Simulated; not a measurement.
**Run report: GdCoSi3, density-of-states calculation (part 1 of 2)**

GdCoSi3 (disordered cell, 15 atoms in the cell), computed with DFT PBEsol, scalar-relativistic, plane waves, PAW, spin-polarised.

The structure derives from a Materials Project entry. It belongs to a series of runs on one base structure; here: the glass on a finer mesh. Figures and captions count atoms from 1; the log counts them from 0 in places.

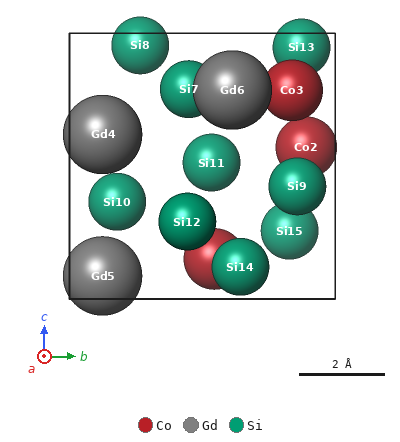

Fig. 1: The input geometry (spheres-only view of the cell of the calculation, along the a axis; atoms are numbered from 1 in the order of the input). An atom can appear more than once, as a periodic image.

Input file:
```yaml
crystal:
  lattice:
    - [6.2754043814, 0.0, 0.0]
    - [0.0, 6.2754043814, 0.0]
    - [0.0, 0.0, 6.2754043814]
  atoms:
    - { symbol: Co, position: [0.2942176492, 0.5455167663, 0.1509235027] }
    - { symbol: Co, position: [0.2379225919, 0.8915765852, 0.571283148] }
    - { symbol: Co, position: [0.6024975021, 0.8382647168, 0.7855650116] }
    - { symbol: Gd, position: [0.8846421091, 0.1247368296, 0.6193332572], spin: 7.57 }
    - { symbol: Gd, position: [0.7043182401, 0.124643481, 0.0869579478], spin: 7.57 }
    - { symbol: Gd, position: [0.9504291801, 0.6132759924, 0.7867850277], spin: 7.53 }
    - { symbol: Si, position: [0.5308378068, 0.4492457669, 0.7900729287] }
    - { symbol: Si, position: [0.2243930222, 0.2664605451, 0.9547759636] }
    - { symbol: Si, position: [0.5644361092, 0.8579535711, 0.424035486] }
    - { symbol: Si, position: [0.3295569886, 0.1797864171, 0.3661532047] }
    - { symbol: Si, position: [0.2820999266, 0.5348525377, 0.5138305642] }
    - { symbol: Si, position: [0.9416454732, 0.4437856744, 0.2916355814] }
    - { symbol: Si, position: [0.2930640248, 0.8735495221, 0.9469849794] }
    - { symbol: Si, position: [0.6425273916, 0.6436300523, 0.1213534515] }
    - { symbol: Si, position: [0.0744041121, 0.8287701924, 0.2572654493] }
basis:
  ecutwfc: 420
kpoints:
  mp_grid: { grid: [2, 2, 2] }
hamiltonian:
  xc: pbesol
scf:
  occupations: { method: gaussian, width: 0.05 }
  lower_state_search: "off"
  n_extra_bands: 105
output:
  forces: true
  stress: true
  eigenvalues: true
  populations: true
  hubbard: { sites: [{ species: Gd, l: f }] }
  dos: { projected: true, de: 0.05 }
  bader: true
  write_density: true
  write_potential: true
  elf: true
  volumetric_format: npy
magnetization:
  spin_polarized: true
checkpoint:
  read: start.run
  write: ck
  compress: false
  write_wavefunctions: false
  write_every: 100000
```

Run as:
```bash
dft run input.yaml --threads 8 --pin off --max-ram 14336MiB --backend cpu --events-out ev --progress --plain --runs-dir out
```

The program's output:
```
Warning: checkpoint.read: spin seed differs: saved 1a16d4ff5586…, current 1d24f78da7a7…; the loaded state replaces the seed-built initial guess (but the starting_ns of a DFT+U solve that opens without the state's occupation matrices), so the run may converge into the producing seed's basin, or, where the symmetry group that follows from this deck's starting moments and starting_ns does not hold the saved magnetisation, lose that magnetisation at its first build. Where atoms have moved since the state was saved, this difference can also decide whether moments are moved with them. A self-consistent run of this deck without the state starts from its starting moments and, under a DFT+U term, its starting_ns
Gd: projections on atomic orbitals take those of the free atom [Kr 4d10] 4f7 5s2 5p6 5d1 6s2, of charge +0.00 (hamiltonian.pseudopotentials.projection_atoms); the dataset's partial waves leave at most 2.5e-4 of an orbital's norm unspanned inside its sphere
scf.n_extra_bands = 105 over 71 filled bands (N_el = 141.0): the run solves 176 bands
Engine: dft, aarch64-unknown-linux-gnu
Pseudopotentials: kind: paw
Pseudopotential: Co, paw, valence charge 17, recommended cutoff 420 eV (normal), Co.paw
Pseudopotential: Gd, paw, valence charge 18, recommended cutoff 420 eV (normal), Gd.paw
Pseudopotential: Si, paw, valence charge 4, recommended cutoff 420 eV (normal), Si.paw
Functional definition: PBEsol
  exchange = pbesol_x
  correlation = pbesol_c
Crystal: 15 atoms, lattice volume = 247.130 Å³
Basis set: ecut = 420 eV, 4801 PW (Γ), exchange–correlation on 90×90×90 points (8 copies of the dense FFT grid, shifted against one another)
Bands: 176, of which v1, the nominal top of the filled ones, is band 71 counted from 1 (70 counted from 0)
Symmetry: 1 space group operations
Space group: P1 (ITA 1), of the structure as read, at distance tolerance 6.3e-5 Å
Magnetic group: BNS 1.1 (UNI 1), of the structure as read, at distance tolerance 6.3e-5 Å
k-points: 8
Non-local potential: Co, projectors of the file, l = 0: 3, l = 1: 2, l = 2: 3, l = 3: 1
Non-local potential: Gd, projectors of the file, l = 0: 3, l = 1: 2, l = 2: 2, l = 3: 3
Non-local potential: Si, projectors of the file, l = 0: 2, l = 1: 2, l = 2: 2
PAW form: soft (Blöchl's): semilocal exchange-correlation on the pseudo side does not see the compensation charge
PAW frozen core: Co, regenerated for the run's functional, and the local potential with it (the file was generated under x = pbe(κ = 0.804, μ = 0.2195149727645171), c = pbe(β = 0.06672455060314922))
PAW frozen core: Gd, regenerated for the run's functional, and the local potential with it (the file was generated under x = pbe(κ = 0.804, μ = 0.2195149727645171), c = pbe(β = 0.06672455060314922))
PAW frozen core: Si, regenerated for the run's functional, and the local potential with it (the file was generated under x = pbe(κ = 0.804, μ = 0.2195149727645171), c = pbe(β = 0.06672455060314922))
PAW one-centre angular grid: Co, 590 points (default); XC on 64 Gauss nodes
PAW one-centre angular grid: Gd, 590 points (default); XC on 64 Gauss nodes
PAW one-centre angular grid: Si, 110 points (default); XC on 64 Gauss nodes
Initial density: read from a saved state, or passed on in memory by an earlier SCF of this step, an earlier step, the calling program or the single point that the run made first
Stability of the state it starts from, as read at its close in the collinear treatment: not read negative (Ritz values of 1 − χ₀K, real part plus size of imaginary part, from 0.80 to 1.2, by its mixing steps under no symmetry); its run was given moments
Starting moments: Σ|m| = 22.67 μB on 3 of 15 sites; this step starts from the density that it was given
Initial wavefunctions: pseudopotential atomic-orbital guess
Functional: x = pbesol(κ = 0.804, μ = 0.12345679012345678), c = pbesol(β = 0.046)
SCF iter   1: F=—  HF=-48560.377607 eV  |F-HF|=—  |Δ(HF+E_count)|=         —  Δρ=2.19e-2 (↑2.18e-2 ↓2.19e-2)  dr2=4.48e0  dr2_m=1.54e-2  M=21.044 μB ∫|m|=21.451 μB  β_m=0.30  ethr=3.10e-3  ⟨swp⟩=6.0  Hψ=13336  notcnv=0  defer=602
preconditioner: auto → Kerker (q_TF=auto, 2.485 Å⁻¹)  [metal: Δε(μ)=0.013 eV  Ē_g=16.789 eV  σ=0.050 eV  W_gap=0.14  n_scr=80 (ndim 8)  ℏωp=24.9 eV  f_vac=0.000  D(μ)=7.67/eV (n_scr^D=56)]
spin=Collinear: Kerker preconditioning applied to the charge; magnetization (m = ρ↑ − ρ↓) channel mixes plain (no charge-response kernel on spin).
SCF iter   2: F=—  HF=-48560.486778 eV  |F-HF|=—  |Δ(HF+E_count)|=   1.09e-1  Δρ=2.98e-2 (↑2.95e-2 ↓2.98e-2)  dr2=6.82e0  dr2_m=4.81e-3  M=21.250 μB ∫|m|=21.574 μB  β_m=0.19  ethr=3.10e-3  ⟨swp⟩=2.0  Hψ=3511  notcnv=0  defer=1413
SCF iter   3: F=—  HF=-48560.099560 eV  |F-HF|=—  |Δ(HF+E_count)|=   3.87e-1  Δρ=7.80e-3 (↑7.80e-3 ↓7.28e-3)  dr2=4.78e-1  dr2_m=4.22e-3  M=21.208 μB ∫|m|=21.555 μB  β_m=0.35  ethr=3.10e-3  ⟨swp⟩=2.0  Hψ=1945  notcnv=0  defer=1413
SCF iter   4: F=—  HF=-48560.055526 eV  |F-HF|=—  |Δ(HF+E_count)|=   4.40e-2  Δρ=9.51e-3 (↑9.43e-3 ↓9.51e-3)  dr2=8.41e-1  dr2_m=2.73e-3  M=21.184 μB ∫|m|=21.557 μB  β_m=0.31  ethr=3.39e-4  ⟨swp⟩=2.1  Hψ=3418  notcnv=0  defer=1413
SCF iter   5: F=—  HF=-48559.987835 eV  |F-HF|=—  |Δ(HF+E_count)|=   6.77e-2  Δρ=2.55e-3 (↑2.55e-3 ↓2.38e-3)  dr2=7.72e-2  dr2_m=3.98e-4  M=21.248 μB ∫|m|=21.627 μB  β_m=0.38  ethr=3.39e-4  ⟨swp⟩=2.0  Hψ=2053  notcnv=0  defer=1413
SCF iter   6: F=—  HF=-48559.984215 eV  |F-HF|=—  |Δ(HF+E_count)|=   3.62e-3  Δρ=3.62e-3 (↑3.28e-3 ↓3.62e-3)  dr2=1.15e-1  dr2_m=2.75e-4  M=21.270 μB ∫|m|=21.662 μB  β_m=0.32  ethr=5.47e-5  ⟨swp⟩=2.1  Hψ=2096  notcnv=0  defer=1413
SCF iter   7: F=—  HF=-48559.980731 eV  |F-HF|=—  |Δ(HF+E_count)|=   3.48e-3  Δρ=2.77e-3 (↑2.70e-3 ↓2.77e-3)  dr2=6.90e-2  dr2_m=1.93e-4  M=21.280 μB ∫|m|=21.677 μB  β_m=0.28  ethr=5.47e-5  ⟨swp⟩=2.0  Hψ=2154  notcnv=0  defer=1413
SCF iter   8: F=—  HF=-48559.977113 eV  |F-HF|=—  |Δ(HF+E_count)|=   3.62e-3  Δρ=9.24e-4 (↑8.14e-4 ↓9.24e-4)  dr2=8.75e-3  dr2_m=7.46e-5  M=21.280 μB ∫|m|=21.686 μB  β_m=0.48  ethr=4.90e-5  ⟨swp⟩=1.6  Hψ=1915  notcnv=0  defer=1413
SCF iter   9: F=—  HF=-48559.976478 eV  |F-HF|=—  |Δ(HF+E_count)|=   6.35e-4  Δρ=4.74e-4 (↑4.74e-4 ↓4.37e-4)  dr2=1.71e-3  dr2_m=1.72e-5  M=21.277 μB ∫|m|=21.690 μB  β_m=0.58  ethr=6.20e-6  ⟨swp⟩=1.8  Hψ=1928  notcnv=0  defer=1413
SCF iter  10: F=—  HF=-48559.976469 eV  |F-HF|=—  |Δ(HF+E_count)|=   8.92e-6  Δρ=4.58e-4 (↑4.58e-4 ↓4.36e-4)  dr2=1.72e-3  dr2_m=6.60e-6  M=21.274 μB ∫|m|=21.690 μB  β_m=0.69  ethr=1.21e-6  ⟨swp⟩=1.1  Hψ=1521  notcnv=0  defer=1413
SCF iter  11: F=—  HF=-48559.976379 eV  |F-HF|=—  |Δ(HF+E_count)|=   9.04e-5  Δρ=1.15e-4 (↑1.12e-4 ↓1.15e-4)  dr2=1.16e-4  dr2_m=8.98e-7  M=21.275 μB ∫|m|=21.692 μB  β_m=0.81  ethr=1.21e-6  ⟨swp⟩=2.0  Hψ=1631  notcnv=0  defer=1413
SCF iter  12: F=—  HF=-48559.976386 eV  |F-HF|=—  |Δ(HF+E_count)|=   7.05e-6  Δρ=7.44e-5 (↑5.84e-5 ↓7.44e-5)  dr2=4.39e-5  dr2_m=8.53e-7  M=21.275 μB ∫|m|=21.692 μB  β_m=0.64  ethr=8.20e-8  ⟨swp⟩=1.9  Hψ=1692  notcnv=0  defer=1413
SCF iter  13: F=—  HF=-48559.976249 eV  |F-HF|=—  |Δ(HF+E_count)|=   1.36e-4  Δρ=3.34e-5 (↑3.34e-5 ↓2.71e-5)  dr2=8.13e-6  dr2_m=1.74e-7  M=21.274 μB ∫|m|=21.692 μB  β_m=0.59  ethr=3.11e-8  ⟨swp⟩=1.6  Hψ=2490  notcnv=0  defer=1413
SCF iter  14: F=—  HF=-48559.976251 eV  |F-HF|=—  |Δ(HF+E_count)|=   1.95e-6  Δρ=8.13e-5 (↑7.72e-5 ↓8.13e-5)  dr2=5.33e-5  dr2_m=3.82e-8  M=21.274 μB ∫|m|=21.692 μB  β_m=0.59  ethr=5.77e-9  ⟨swp⟩=2.0  Hψ=2503  notcnv=0  defer=1413
SCF iter  15: F=—  HF=-48559.976249 eV  |F-HF|=—  |Δ(HF+E_count)|=   2.31e-6  Δρ=1.80e-5 (↑1.80e-5 ↓1.73e-5)  dr2=2.59e-6  dr2_m=1.70e-8  M=21.274 μB ∫|m|=21.692 μB  β_m=0.52  ethr=5.77e-9  ⟨swp⟩=2.0  Hψ=1738  notcnv=0  defer=1413
SCF iter  16: F=—  HF=-48559.976249 eV  |F-HF|=—  |Δ(HF+E_count)|=   8.41e-8  Δρ=1.83e-5 (↑1.65e-5 ↓1.83e-5)  dr2=2.62e-6  dr2_m=1.64e-8  M=21.274 μB ∫|m|=21.692 μB  β_m=0.42  ethr=1.84e-9  ⟨swp⟩=2.0  Hψ=1750  notcnv=0  defer=1413
SCF iter  17: F=—  HF=-48559.976249 eV  |F-HF|=—  |Δ(HF+E_count)|=   3.92e-8  Δρ=1.17e-5 (↑1.08e-5 ↓1.17e-5)  dr2=1.01e-6  dr2_m=1.48e-8  M=21.274 μB ∫|m|=21.692 μB  β_m=0.36  ethr=1.84e-9  ⟨swp⟩=2.0  Hψ=1508  notcnv=0  defer=1413
SCF iter  18: F=—  HF=-48559.976249 eV  |F-HF|=—  |Δ(HF+E_count)|=   4.43e-8  Δρ=7.29e-6 (↑7.14e-6 ↓7.29e-6)  dr2=4.02e-7  dr2_m=5.22e-9  M=21.274 μB ∫|m|=21.692 μB  β_m=0.48  ethr=7.14e-10  ⟨swp⟩=1.0  Hψ=1403  notcnv=0  defer=1413
SCF iter  19: F=-48559.976249 eV  HF=-48559.976249 eV  |F-HF|=1.13e-8  |Δ(HF+E_count)|=   1.81e-8  Δρ=2.12e-6 (↑2.12e-6 ↓7.76e-7)  dr2=1.46e-8  dr2_m=2.03e-9  M=21.274 μB ∫|m|=21.692 μB  ethr=7.09e-11  ⟨swp⟩=15.0  Hψ=21058  notcnv=0
SCF 1 converged in 19 iterations: F = -48559.976249 eV  dr2 = 1.46e-8
  greatest PAW one-centre occupation: 1.001 electrons in one spin orbital (limit 2), on the Co atom at site 0 (counted from 0), in its partial waves of l = 1
```

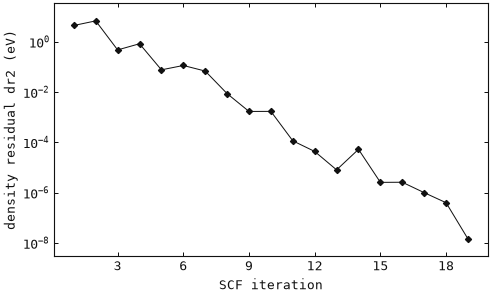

Fig. 2: Convergence of the self-consistent field: density residual dr2 against the SCF iteration. The residual comes down, with one marked jump up, by a factor of about 7, at step 14.

```
SCF converged after 19 iterations
Magnetization: 21.2743 μB (81.1371 up, 59.8629 down)
Absolute magnetization: 21.7270 μB (∫|ρ↑−ρ↓|, with the PAW one-centre terms)
Spin contamination: 0.2309 ħ² per cell (⟨S²⟩ above its minimum at these occupations)
Per-site moments (μB) at R_I (Å): [(0.014408809797568159, 0.9012719874266317), (-0.0068030943249555225, 0.9307825300803162), (-0.010792641454476122, 0.9080449793126557), (6.91520531575903, 1.1027564093648552), (6.8958898587523345, 1.1080253400280424), (6.859184827456018, 1.0725630318574362), (-0.008760544564456896, 0.987439378444186), (-0.006286872177543069, 0.9012719874266317), (-0.004474044170852464, 0.9312626158269305), (-0.013019836733617613, 0.9459571380875531), (-0.003989502766198462, 0.9403516241209899), (-0.014947693028644026, 1.0173453479727634), (0.0013268180660666224, 0.9080449793126557), (-0.012195768957120826, 0.9398461934731704), (-0.006183219624102859, 0.9307825300803162)]
Free energy (F): -48559.976249 eV
Harris-Foulkes:  -48559.976249 eV  (|F-HF|=1.13e-8)
Internal energy: -48559.967993 eV  (E = F + TS)
E sigma→0 (E₀):  -48559.972121 eV
Entropy (-TS):   -0.008256 eV (-0.550 meV/atom)
Fermi energy:    12.628542 eV
--- Per-component energies (eV) ---
  E_band       = -823.951712
  E_kinetic    = 2977.103241
  E_local      = -20530.475845  (includes V_loc(G=0)·N_el)
  E_nonlocal   = 2479.588106
  E_hartree    = 8941.194290
  E_xc         = -1677.563113
  E_vxc        = -1814.974124  (∫ρ·V_xc dr)
  E_paw        = -27985.904263  (= ΣΔE_a)
  E_vpaw       = -1817.594577  (= ΣTr[D̂ρ^β])
  E_aug_tail   = 0.000234  (compensation charges beyond the density's cutoff)
  E_ewald      = -12766.743457
  E_core_change = 2.832816  (= ΣΔE_core)
  E_smearing   = -0.008256  (= −TS)
  E_closure    = 0.000000  (closes the sum)
  Σ components = -48559.976249   (vs F -48559.976249, Δ=0.00e0)
--- Forces (eV/Å), atoms counted from 1 ---
  atom   1  Co     0.35250839    -0.39974383     0.11292545
  atom   2  Co     0.37175188    -0.10830729     0.55788709
  atom   3  Co    -0.38482402    -0.97644141    -0.14610573
  atom   4  Gd     0.61828760     0.30547778    -0.77750125
  atom   5  Gd    -0.35259340     0.20755240    -0.51316508
  atom   6  Gd     0.23800273     0.05523483     0.66087259
  atom   7  Si    -0.42194649    -0.10171177     0.27007272
  atom   8  Si    -0.60225122    -0.73496297    -0.23594709
  atom   9  Si     0.00059310    -0.09144613     0.70224295
  atom  10  Si     0.01726160     0.05777596    -0.07096655
  atom  11  Si     0.23833036     0.20172326    -0.36533457
  atom  12  Si     0.74529823     0.49792486    -0.07046728
  atom  13  Si    -0.17694304     0.47818508    -0.50314457
  atom  14  Si     0.00699095     0.62156570    -0.14115632
  atom  15  Si    -0.65043070    -0.01281823     0.51980814
  max |Σ_I F_I| component: 3.60e-5 eV/Å
--- Stress (GPa, compression-positive) ---
        3.434362       3.435068      -2.304208
        3.435069       1.022043       4.031413
       -2.304209       4.031413       1.208937
  P = ⅓ Tr σ = 1.8884 GPa (18.884 kbar)
--- Band table (eV; the first three rows and the last of 16) ---
  k-point 0 ↑: bands = ["-81.9742", "-81.7676", "-81.6986", "-45.5069", "-45.4636", "-45.3468", "-45.2834", "-45.2621", "-45.2163", "-45.1812", "-45.1129", "-45.0945", "-31.9280", "-31.8571", "-31.7027", "-9.8957", "-9.7376", "-9.4552", "-9.4350", "-9.4112", "-9.3341", "-9.2885", "-9.0901", "-8.9975", "0.3407", "3.2148", "3.3266", "3.4620", "3.8027", "4.6008", "5.9376", "6.1290", "6.4578", "7.5508", "7.8525", "8.0856", "8.2367", "8.3769", "8.4690", "8.5061",
      "8.5172", "8.5313", "8.5467", "8.5790", "8.5827", "8.5992", "8.6144", "8.6179", "8.6237", "8.6426", "8.6703", "8.6862", "8.7132", "8.7421", "8.7557", "8.7638", "8.7751", "8.8116", "8.8495", "9.0336", "9.2037", "9.4177", "9.6808", "9.8541", "9.9982", "10.2757", "10.3039", "10.4063", "10.4983", "10.6132", "10.8193", "10.8570", "10.9753", "11.1025", "11.2521", "11.4155", "11.4832", "11.5346", "11.6773", "11.9931",
      "12.1467", "12.9430", "13.2413", "13.6842", "13.7880", "14.1213", "14.5764", "14.7542", "14.9020", "15.0902", "15.6211", "15.8368", "15.9180", "16.0791", "16.2325", "16.5705", "16.6018", "16.8647", "16.9908", "17.1321", "17.3986", "17.6275", "17.6995", "17.8904", "18.0178", "18.0418", "18.3255", "18.5074", "18.8110", "19.0927", "19.2076", "19.3471", "19.6995", "20.0906", "20.1714", "20.4207", "20.4988", "20.8842", "21.0171", "21.3001",
      "21.5659", "21.7142", "21.8457", "22.1366", "22.2768", "22.6817", "22.9259", "23.3304", "23.4487", "23.8122", "24.1649", "24.4883", "24.6661", "24.8505", "25.1320", "25.4380", "25.7201", "25.9037", "26.1163", "26.3194", "26.5694", "26.7295", "27.1262", "27.2853", "27.4619", "27.7234", "28.1106", "28.2125", "28.5288", "28.7717", "29.2345", "29.2365", "29.3741", "29.6261", "29.7645", "29.9970", "30.1135", "30.4443", "30.6385", "30.8583",
      "31.0220", "31.2098", "31.5626", "31.6491", "32.0940", "32.1701", "32.3325", "32.5792", "32.6905", "32.7098", "33.0606", "33.2466", "33.3515", "33.6320", "33.7610", "33.8993"]
  k-point 1 ↑: bands = ["-81.9742", "-81.7676", "-81.6986", "-45.5069", "-45.4636", "-45.3468", "-45.2834", "-45.2621", "-45.2163", "-45.1812", "-45.1129", "-45.0946", "-31.9135", "-31.8718", "-31.7027", "-9.7741", "-9.7229", "-9.5204", "-9.4331", "-9.3755", "-9.3277", "-9.2913", "-9.2213", "-8.9966", "0.8986", "1.7132", "3.4563", "3.9085", "4.2645", "4.9819", "5.3700", "5.4953", "6.7688", "7.5623", "7.6939", "8.0659", "8.3929", "8.4654", "8.4860", "8.5149",
      "8.5262", "8.5373", "8.5494", "8.5734", "8.6006", "8.6119", "8.6149", "8.6223", "8.6279", "8.6331", "8.6589", "8.6735", "8.6914", "8.7392", "8.7583", "8.7809", "8.8033", "8.8562", "8.9060", "9.0263", "9.1972", "9.7196", "9.7927", "9.9683", "10.1095", "10.1893", "10.3464", "10.5260", "10.6365", "10.7641", "10.9623", "10.9733", "11.0389", "11.1928", "11.3738", "11.5737", "11.6974", "11.7414", "11.8301", "12.3916",
      "12.5363", "12.7429", "13.1224", "13.2709", "13.5055", "13.8225", "13.8994", "14.1738", "14.3580", "14.8924", "15.0361", "15.4091", "15.6513", "15.8382", "15.9884", "16.2744", "16.3650", "16.5662", "16.7387", "16.9542", "17.2333", "17.3154", "17.8124", "17.9627", "18.1276", "18.3540", "18.4497", "18.6303", "19.0259", "19.1639", "19.3901", "19.5660", "19.9015", "20.1096", "20.3441", "20.6738", "20.8194", "21.2087", "21.4601", "21.5641",
      "21.8219", "22.3026", "22.5064", "22.5973", "22.9054", "22.9808", "23.3448", "23.4560", "23.6201", "23.9216", "24.2565", "24.4038", "24.7753", "24.9704", "25.2126", "25.3911", "25.6609", "25.8830", "26.2082", "26.4702", "26.6867", "27.0366", "27.1028", "27.2194", "27.4352", "27.6474", "27.7764", "28.0132", "28.1823", "28.3979", "28.6321", "28.8065", "28.9337", "29.1546", "29.3547", "29.5590", "30.0219", "30.1118", "30.2165", "30.7287",
      "30.9118", "31.0817", "31.2100", "31.4429", "31.6847", "32.0125", "32.1842", "32.3274", "32.4541", "32.6278", "32.8619", "33.3098", "33.4391", "33.5615", "33.7492", "34.0372"]
```

The PBEsol single point behind this (15 atoms in its input) took 30 s of wall time on 8 threads of Arm Neoverse V2, with a peak memory of 1.7 GiB. The host was shared, and the program was a development build.
